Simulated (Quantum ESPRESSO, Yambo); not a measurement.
# Excitons of GaN (P6_3mc) on ever denser meshes, part 2 of 5

How far does the k mesh set the exciton binding of GaN (P6_3mc)?

Quantum ESPRESSO 7.5 and Yambo 5.3.0; PBE and many-body steps on it, plane waves. Known limits of the many-body steps: not at the basis limit; no spin-orbit coupling; coarse k mesh; bindings not settled in the k mesh.

So far. Step 4 (Screening and self-energy, 3×3×4 mesh, 93 bands …): The gap on the mesh goes from 1.92 eV to 2.75 eV, a correction of +0.83 eV. Step 5 (Empty states on the mesh, 3×3×4 mesh, 36 bands): On this mesh the gap is 1.925 eV.

The database entry behind the starting cell has ideal inner coordinates that were not refined, so it need not match the best structure at ambient conditions.

### Step 7. Excitons

Light makes an electron and a hole together. The Bethe-Salpeter equation adds their screened attraction and their exchange, in a window of bands around the gap.

This step: Bethe-Salpeter equation on PBE with a scissors shift, plane waves, norm-conserving pseudopotentials.

bse3.in reads:

```
optics
bss
bse
em1s
dipoles
rim_cut
RandQpts= 1000000
RandGvec= 1 RL
Chimod= "HARTREE"
BSKmod= "SEX"
BSEmod= "resonant"
BSSmod= "d"
BSENGexx= 20 Ry
BSENGBlk= 4 Ry
% BSEQptR
 1 | 1 |
%
% BSEBands
 21 | 30 |
%
% BEnRange
 0 | 5 | eV
%
% BDmRange
 0.1 | 0.1 | eV
%
BEnSteps= 101
% BLongDir
 1 | 0 | 0 |
%
% BndsRnXs
 9 | 36 |
%
NGsBlkXs= 4 Ry
% LongDrXs
 1 | 1 | 1 |
%
% KfnQP_E
 0.826 | 1.0 | 1.0 |
%
WRbsWF
FFTGvecs= 47 Ry
```

On the command line:

```bash
$ OMP_NUM_THREADS=1 mpirun -n 8 yambo -F bse3.in -J bse3 -C bse3 > bse3.log
```

The log of the run:

```text
 Yambo, version 5.3.0

 [02] CORE Variables Setup
 =========================

  [... cell, symmetries and grids as in the set-up ...]

  [02.05] Energies & Occupations
  ==============================

  [X] === General ===
  [X] Electronic Temperature                        :  0.000000  0.000000 [eV K]
  [X] Bosonic    Temperature                        :  0.000000  0.000000 [eV K]
  [X] Finite Temperature mode                       : no
  [X] El. density                                   :  0.11371E+25 [cm-3]
  [X] Fermi Level                                   :  11.67295 [eV]

  [X] === Gaps and Widths ===
  [X] Conduction Band Min                           :  1.924985 [eV]
  [X] Valence Band Max                              :  0.000000 [eV]
  [X] Filled Bands                                  :  26
  [X] Empty Bands                                   :   27   36
  [X] Direct Gap                                    :  1.924985 [eV]
  [X] Direct Gap localized at k                     :  1
  [X] Indirect Gap                                  :  1.924985 [eV]
  [X] Indirect Gap between kpts                     :  1  1
  [X] Last valence band width                       :  2.679442 [eV]
  [X] 1st conduction band width                     :  4.523312 [eV]

 [03] Transferred momenta grid and indexing
 ==========================================

 [BZ sampling] Q-grid is User defined and/or read from the database

 IBZ Q-points                                      :  10
 BZ  Q-points                                      :   36

 K/Q-points units:
 rlu = crystal or reduced units; cc = cartesian coordinates; iku = interal k-units

 Q [ 1]         [rlu]:  0.000000  0.000000  0.000000
 Q [ 2]         [rlu]:  0.000000  0.000000  0.250000
 Q [ 3]         [rlu]:  0.000000  0.000000 -0.500000
 Q [ 4]         [rlu]:  0.19298E-16  0.33333       0.0000
 Q [ 5]         [rlu]:  0.19298E-16  0.33333      0.25000
 Q [ 6]         [rlu]:  0.19298E-16  0.33333     -0.50000
 Q [ 7]         [rlu]:  0.333333  0.333333  0.000000
 Q [ 8]         [rlu]:  0.333333  0.333333  0.250000
 Q [ 9]         [rlu]:  0.333333  0.333333 -0.500000
 Q [10]         [rlu]: -0.19298E-16 -0.33333      0.25000

  [03.01] X + BSE indexes
  =======================

   [03.01.01] Sigma indexes
   ========================

 [04] Coloumb potential Random Integration (RIM)
 ===============================================

  [04.01] RIM initialization
  ==========================

  * Diagonal components only detected *

  8 x (sBL volume)        :  0.178622 [a.u.]
  sBZ random points       :  1000000
  Points outside the sBZ  :   7980387
  RL volume               :  0.803799 [a.u.]
  Integrated volume       :  0.805774 [a.u.]

  [04.02] RIM integrals
  =====================

  Gamma point sphere radius             :  0.102156 [a.u.]
  Points outside the sphere             :   813011
  [Int_sBZ(q=0) 1/q^2]*(Vol_sBZ)^(-1/3) =:  7.227592
                                 should be <:  7.795600

  Summary of Coulomb integrals for non-metallic bands |Q|[au] RIM/Bare

  Q [1] 0.100000E-4 0.927137 * Q [2] 0.160191 0.638233
  Q [3] 0.320381 0.868840 * Q [4] 0.401179 1.147031
  Q [5] 0.431979 1.090444 * Q [10] 0.431979 1.091323
  Q [6] 0.513409 1.024953 * Q [7] 0.694863 1.046392
  Q [8] 0.713089 1.039981 * Q [9] 0.765166 1.026591

 [WARNING] [BS] User bands 21-30 break level degeneracy

 [05] External/Internal QP corrections
 =====================================

 [QP_apply] Action to be applied: USER defined scissor

  [05.01]  QP corrections report
  ==============================

  [K+QP] === General ===
  [K+QP] Electronic Temperature                     :  0.000000  0.000000 [eV K]
  [K+QP] Bosonic    Temperature                     :  0.000000  0.000000 [eV K]
  [K+QP] Finite Temperature mode                    : no
  [K+QP] El. density                                :  0.11371E+25 [cm-3]
  [K+QP] Fermi Level                                :  0.000000 [eV]

  [K+QP] === Gaps and Widths ===
[...]
Eqp @ K [ 1]
  -142.1070 -142.1069  -92.8465  -92.8465  -92.8465  -92.8461  -92.8461  -92.8452
  -15.95057 -15.06905 -13.52704 -13.50708 -13.50708 -13.44638 -13.44638 -13.26589
  -13.26589 -13.16754 -13.16754 -11.88431  -7.06097  -1.03972  -1.03972  -0.06365
  -0.577937E-8   0.00000      2.75098      5.10359      10.0115      10.7483      10.7483      11.6323
   12.56549  12.56549  15.42102  16.47421
  Eqp @ K [ 2]
  -142.1070 -142.1069  -92.8464  -92.8463  -92.8463  -92.8461  -92.8461  -92.8454
  -15.77657 -15.13640 -13.50330 -13.50330 -13.46802 -13.46009 -13.46009 -13.24650
[...]
12.05678  12.05678  15.97061  17.28432
  Eqp @ K [ 3]
[...]
11.26455  11.26455  17.12786  17.12791
  Eqp @ K [ 4]
[...]
12.44886  14.01521  14.12578  17.10454
  Eqp @ K [ 5]
[...]
11.85232  13.73767  14.11977  17.53401
  Eqp @ K [ 6]
[...]
12.80470  12.80471  15.75106  15.75107
  Eqp @ K [ 7]
[...]
13.38771  13.38771  13.80381  19.24751
  Eqp @ K [ 8]
[...]
13.95996  14.36048  14.36049  17.11030
  Eqp @ K [ 9]
[...]
14.83284  14.83284  14.98899  14.98899
  -15.17160 -14.95016 -13.46618 -13.41797 -13.39464 -13.31659 -13.30107 -13.24981
  -13.21278 -13.16527 -12.70906 -11.68725  -5.93720  -4.68109  -3.67278  -2.15855
   -1.18559  -1.00719   5.26135   6.55614   8.01708   9.00554  10.82673  11.81557
   11.85232  13.73767  14.11977  17.53402

 [06] Dipoles
 ============

  [06.01] Setup: observables and procedures
  =========================================

  [WARNING] [x,Vnl] slows the Dipoles computation. To neglect it rename the ns.kb_pp file

  [WARNING] [r,Vnl^pseudo] included in position and velocity dipoles.

  [WARNING] In case H contains other non local terms, these are neglected

 [07] Static Dielectric Matrix
 =============================

 [SLK-Inversion]  Pools        :  2
 [SLK-Inversion]  BLACS grid   :  2  2

 [WR./bse3//ndb.em1s]------------------------------------------------------------
  Brillouin Zone Q/K grids (IBZ/BZ)                :   10   36   10   36
  RL vectors                                       :  1737 [WF]
  Coulomb cutoff potential                         : none
  Electronic Temperature                           :  0.000000 [K]
  Bosonic    Temperature                           :  0.000000 [K]
  Static diel. fun.  energies                      : Perdew, Burke & Ernzerhof(X)+Perdew, Burke & Ernzerhof(C)
  wavefunctions                                    : Perdew, Burke & Ernzerhof(X)+Perdew, Burke & Ernzerhof(C)
  Global Gauge                                     : length
  X matrix size                                    :   43
  X band range                                     :    9   36
  X e/h energy range                               : -1.000000 -1.000000 [eV]
  X Time ordering                                  : T
  X Hxc Kernel                                     : HARTREE
  X Drude frequency                                :  0.000000  0.000000
  X poles                                          :  100.0000 [o/o]
  RL vectors in the sum                            :  1737
  [r,Vnl] included                                 : yes
  Field direction                                  :  0.577350E-5  0.577350E-5  0.577350E-5
  BZ energy Double Grid                            : no
  BZ energy DbGd points                            : 0
  BZ Q point size factor                           : -1.000000
  X Optical Averaged directions                    : none

 [08] Bethe Salpeter Equation driver
 ===================================

  [08.01] Bethe Salpeter Equation @q1
  ===================================

   [08.01.01] Transition pre-analysis @q1
   ======================================

   [08.01.02] Transition Groups build-up @q1
   =========================================

   [BSK] Transition groups (total):   40
   [BSK] Size (resonant):   864
   [BSK]         (total):   864
   [BSK] N. of matrices :  1

   [08.01.03] Loading Dipoles @q1
   ==============================

   [08.01.04] Independent Particles properties @q1
   ===============================================

   ==========================================================

   [BSE] Exchange components :   465
   [BSE] Correlation components :    43   379

    [08.01.05.01] Screened interaction header I/O
    =============================================

    [08.01.05.02] Main kernel loop
    ==============================

    [08.01.05.03] Wave-Function Phases
    ==================================

    [BSE] WF phases found       :  41.66667 [o/o]

   [08.01.06] BSE solver(s) @q1
   ============================

   [SLK-Digonalization]  Pools        :  2
   [SLK-Digonalization]  BLACS grid   :  2  2

   [08.01.07] Diago Solver @q1
   ===========================

 [11] Game Over & Game summary
```

The job ended (8 MPI ranks of Arm Neoverse V1, shared host).

Numbers from this step:

```
transitions in the window                                      : 864
direct gap of the transition levels                            : 2.751 eV
lowest state                                                   : 2.423 eV
first strong exciton (over a fiftieth of the strongest listed) : 2.423 eV
binding of the lowest state below the direct gap               : 0.3282 eV
Coulomb term of one mesh cell                                  : 0.4088 eV
```

The binding is 0.80 times the screened Coulomb term of one mesh cell (0.41 eV), so it is not shown settled.

The lowest state lies at 2.423 eV, 0.328 eV under the direct gap.

Lines within 3 meV are set at the lowest of them, and the highest group, which the list may cut short, is left out; lines within 3 meV are set at the lowest of them, and the highest group, which the list may cut short, is left out. Lines of the exciton spectrum (strongest = 100):

```csv
position (eV),lines merged,"strength, relative"
2.423,2,100
2.498,1,0.0
3.450,2,0.0
3.750,2,58
3.796,2,0.3
4.434,2,0.0
4.523,2,0.0
4.654,2,0.0
4.855,1,0.0
5.066,4,0.0
```

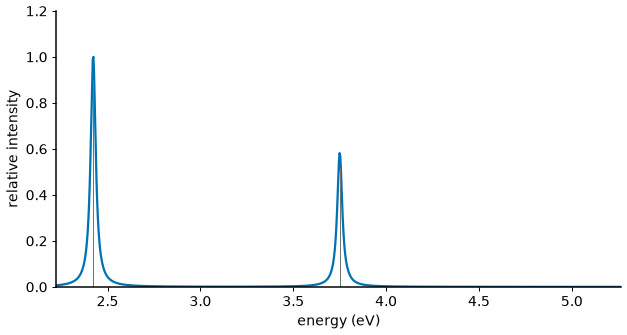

The exciton spectrum, broadened with Lorentzians of width 0.033 eV; bars mark the lines.

The ε₂ has structure finer than the step of the table below, so its rows give means over 0.25 eV, whole bins alone (the curve runs from 0 to 5 eV). Peaks (eV: height): BSE 2.400: 27.7, 3.750: 17.3; no electron-hole interaction 2.750: 20.0, 4.100: 13.4.

Field along x; broadening 0.1 eV; transition window only. Limits: finite bands, cutoff and mesh; no spin-orbit coupling; coarse k mesh; exciton not shown settled in the k mesh. Table of ε₂ by photon energy; means over each step:

```csv
photon energy (eV),BSE,no electron-hole interaction
0.25,0.115,0.0711
0.50,0.137,0.0821
0.75,0.170,0.0967
1.00,0.218,0.117
1.25,0.296,0.146
1.50,0.441,0.192
1.75,0.765,0.273
2.00,1.83,0.441
2.25,9.74,0.915
2.50,17.8,3.52
2.75,3.18,14.0
3.00,1.34,3.65
3.25,1.30,1.11
3.50,3.37,0.850
3.75,12.3,1.48
4.00,3.46,7.52
4.25,1.38,5.44
4.50,1.36,1.19
4.75,2.37,0.743
```

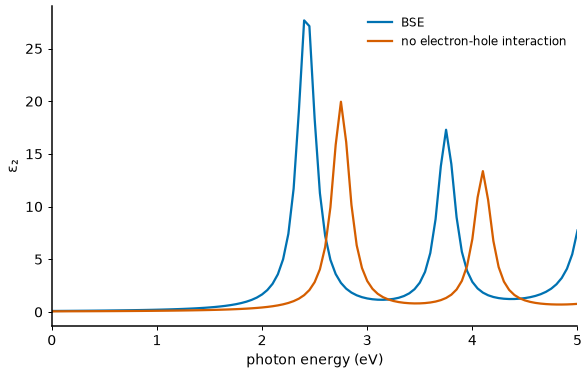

ε₂, plotted against photon energy.

The program warns that the window of bands cuts a degenerate level, which breaks the symmetry of states and spectrum.

### Step 8. Triplet (no exchange term)

bse4.in, as its differences from bse3.in of step 7:

```diff
@@ -12,3 +12,3 @@
 BSSmod= "d"
-BSENGexx= 20 Ry
+BSENGexx= 1 RL
 BSENGBlk= 4 Ry
```

On the command line:

```bash
$ OMP_NUM_THREADS=1 mpirun -n 8 yambo -F bse4.in -J bse4,bse3_W -C bse4 > bse4.log
```

The log of the run:

```text
 Yambo, version 5.3.0

 [02] CORE Variables Setup
 =========================

  [... cell, symmetries and grids as in the set-up ...]

  [02.05] Energies & Occupations
  ==============================

  [X] === General ===
  [X] Electronic Temperature                        :  0.000000  0.000000 [eV K]
  [X] Bosonic    Temperature                        :  0.000000  0.000000 [eV K]
  [X] Finite Temperature mode                       : no
  [X] El. density                                   :  0.11371E+25 [cm-3]
  [X] Fermi Level                                   :  11.67295 [eV]

  [X] === Gaps and Widths ===
  [X] Conduction Band Min                           :  1.924985 [eV]
  [X] Valence Band Max                              :  0.000000 [eV]
  [X] Filled Bands                                  :  26
  [X] Empty Bands                                   :   27   36
  [X] Direct Gap                                    :  1.924985 [eV]
  [X] Direct Gap localized at k                     :  1
  [X] Indirect Gap                                  :  1.924985 [eV]
  [X] Indirect Gap between kpts                     :  1  1
  [X] Last valence band width                       :  2.679442 [eV]
  [X] 1st conduction band width                     :  4.523312 [eV]

 [03] Transferred momenta grid and indexing
 ==========================================

 IBZ Q-points                                      :  10
 BZ  Q-points                                      :   36

 K/Q-points units:
 rlu = crystal or reduced units; cc = cartesian coordinates; iku = interal k-units

 Q [ 1]         [rlu]:  0.000000  0.000000  0.000000
 Q [ 2]         [rlu]:  0.000000  0.000000  0.250000
 Q [ 3]         [rlu]:  0.000000  0.000000 -0.500000
[...]
[K+QP] Direct Gap                                 :  2.750985 [eV]
  [K+QP] Direct Gap localized at k                  :  1
  [K+QP] Indirect Gap                               :  2.750985 [eV]
  [K+QP] Indirect Gap between kpts                  :  1  1
  [K+QP] Last valence band width                    :  2.679442 [eV]
  [K+QP] 1st conduction band width                  :  4.523312 [eV]

  [coarse-grid] Minimum Bare Gap        [ev]:  1.924985
  [coarse-grid] Minimum Gap Correction  [ev]:  0.826000

  Eqp @ K [ 1]
  -142.1070 -142.1069  -92.8465  -92.8465  -92.8465  -92.8461  -92.8461  -92.8452
  -15.95057 -15.06905 -13.52704 -13.50708 -13.50708 -13.44638 -13.44638 -13.26589
  -13.26589 -13.16754 -13.16754 -11.88431  -7.06097  -1.03972  -1.03972  -0.06365
[...]
12.56549  12.56549  15.42102  16.47421
  Eqp @ K [ 2]
[...]
12.05678  12.05678  15.97061  17.28432
  Eqp @ K [ 3]
[...]
11.26455  11.26455  17.12786  17.12791
[...]
Eqp @ K [ 8]
[...]
Eqp @ K [ 9]
[...]
14.83284  14.83284  14.98899  14.98899
[...]
-13.21278 -13.16527 -12.70906 -11.68725  -5.93720  -4.68109  -3.67278  -2.15855
   -1.18559  -1.00719   5.26135   6.55614   8.01708   9.00554  10.82673  11.81557
   11.85232  13.73767  14.11977  17.53402

 [06] Dipoles
 ============

  [06.01] Setup: observables and procedures
  =========================================

  [WARNING] [r,Vnl^pseudo] included in position and velocity dipoles.

  [WARNING] In case H contains other non local terms, these are neglected

 [07] Static Dielectric Matrix
 =============================

    [08.01.05.02] Main kernel loop
    ==============================

    [08.01.05.03] Wave-Function Phases
    ==================================

    [BSE] WF phases found       :  41.66667 [o/o]

   [08.01.06] BSE solver(s) @q1
   ============================

   [SLK-Digonalization]  Pools        :  2
   [SLK-Digonalization]  BLACS grid   :  2  2

   [08.01.07] Diago Solver @q1
   ===========================

 [11] Game Over & Game summary
```

The lowest triplet lies at 2.357 eV; without spin-orbit coupling triplets are dark, so no spectrum is read.

The program warns that the window of bands cuts a degenerate level, which breaks the symmetry of states and spectrum.

### Step 9. Empty states on the mesh, 6×6×4 mesh, 36 bands

This step: Quantum ESPRESSO 7.5; DFT, PBE, plane waves, norm-conserving pseudopotentials.

pw.in reads:

```
&control
  calculation = 'nscf'
  prefix = 'x'
  outdir = 'o'
  pseudo_dir = 'pseudo'
/
&system
  ibrav = 0
  nat = 4
  ntyp = 2
  ecutwfc = 104.0
  nbnd = 36
  force_symmorphic = .true.
/
&electrons
  conv_thr = 1e-9
  electron_maxstep = 80
  diago_full_acc = .true.
  diago_thr_init = 5e-6
/
ATOMIC_SPECIES
  Ga 69.723 Ga.upf
  N 14.007 N.upf
CELL_PARAMETERS angstrom
  3.1900000000 -0.0000000000 0.0000000000
  -1.5950000000 2.7626210381 0.0000000000
  0.0000000000 0.0000000000 5.1890000000
ATOMIC_POSITIONS crystal
  Ga 0.6666666667 0.3333333333 0.0000000000
  Ga 0.3333333333 0.6666666667 0.5000000000
  N 0.6666666667 0.3333333333 0.3750000000
  N 0.3333333333 0.6666666667 0.8750000000
K_POINTS automatic
  6 6 4 0 0 0
```

On the command line:

```bash
$ OMP_NUM_THREADS=1 mpirun -n 8 pw.x -nk 4 -in pw.in > pw.out
```

The log of the run:

```text
[banner, memory and clock lines left out]
Program PWSCF v.7.5 starts

     Atomic positions and unit cell read from directory:
     o/x.save/

     Message from routine setup:
     using ibrav=0 with symmetry is DISCOURAGED, use correct ibrav instead

     bravais-lattice index     =            0
     lattice parameter (alat)  =       6.0282  a.u.
     unit-cell volume          =     308.5974 (a.u.)^3
     number of atoms/cell      =            4
     number of atomic types    =            2
     number of electrons       =        52.00
[...]
22.9037  22.9037  26.8176  28.1313

          k = 0.0000 0.0000-0.3074 (  5492 PWs)   bands (ev):

  -130.4340-130.4340 -81.1732 -81.1732 -81.1732 -81.1732 -81.1728 -81.1728
[...]
-1.5343  -1.5343  -1.4913  -1.4913   7.8213   7.8213  11.1399  11.1399
    11.1400  11.1400  15.9271  15.9271  20.1777  20.1777  22.1115  22.1115
    22.1115  22.1115  27.9748  27.9749

          k = 0.0000 0.1925 0.0000 (  5515 PWs)   bands (ev):

     [... further k-points ...]

     highest occupied, lowest unoccupied level (ev):    11.6730   13.5979

     XML data file, pseudopotentials, collected wavefunctions
```

It took 2.9 s on 8 MPI ranks; peak memory 0.44 GiB; 23 s of CPU time.

Numbers from this step:

| Quantity | Value |
| --- | --- |
| gap | 1.925 eV |
| k of the valence top | 0, 0, 0 |
| k of the conduction bottom | 0, 0, 0 |
| least direct gap | 1.925 eV |
| k points computed | 24 |
| lowest point of the top converged band, above the valence top | 14.16 eV |

On this mesh the gap is 1.925 eV.

### Step 10. Conversion and set-up

This step: Yambo 5.3.0; conversion and set-up on PBE, plane waves, norm-conserving pseudopotentials.

On the command line:

```bash
$ (cd o/x.save; p2y > p2y.log; mv SAVE ../..); yambo > setup.log
```

The log of the run:

```text
 Yambo, version 5.3.0

 [02] CORE Variables Setup
 =========================

  [02.01] Unit cells
  ==================

  Cell kind             :  HCP
  Atoms in the cell     :  Ga  N
  number of Ga atoms    :  2
  number of N  atoms    :  2

  List of atomic masses
  Mass of Ga    :  69.72300
  Mass of N     :  14.00700

  List of atomic coordinates    : [cc]
  Ga1       :  3.014113  1.740199  0.000000  order 1
  Ga2       : -0.30141E-09   3.4804       4.9029      order 2
  N1       :  3.014113  1.740199  3.677171  order 3
[...]
Q [ 1]         [rlu]:  0.000000  0.000000  0.000000
 Q [ 2]         [rlu]:  0.000000  0.000000  0.250000
 Q [ 3]         [rlu]:  0.000000  0.000000 -0.500000
[...]
Q [ 8]         [rlu]:  0.19298E-16  0.33333      0.25000
 Q [ 9]         [rlu]:  0.19298E-16  0.33333     -0.50000
 Q [10]         [rlu]: -0.28947E-16 -0.50000       0.0000
     [... 12 further rows ...]
 Q [23]         [rlu]: -0.19298E-16 -0.33333      0.25000
 Q [24]         [rlu]: -0.166667 -0.333333  0.250000

  [03.01] X indexes
  =================

   [03.01.01] Sigma indexes
   ========================

 [06] Game Over & Game summary
```

[end of part 2 of 5]

[Paths, hosts, dates, memory and timing lines, banners, echoed tables and standing remarks are left out of the program output.]

[Logs are printed without paths, hosts, clocks, repeated set-up lines and the standing remarks that a program may print on its own settings, such as how far it seeks lower states.]

[Runs of the session that timed out or met a known fault of the program may be left out.]

[Hosts, paths, dates, database ids (printed as entryN), source tags and the programs' standing remarks are cut or masked in the printed files.]
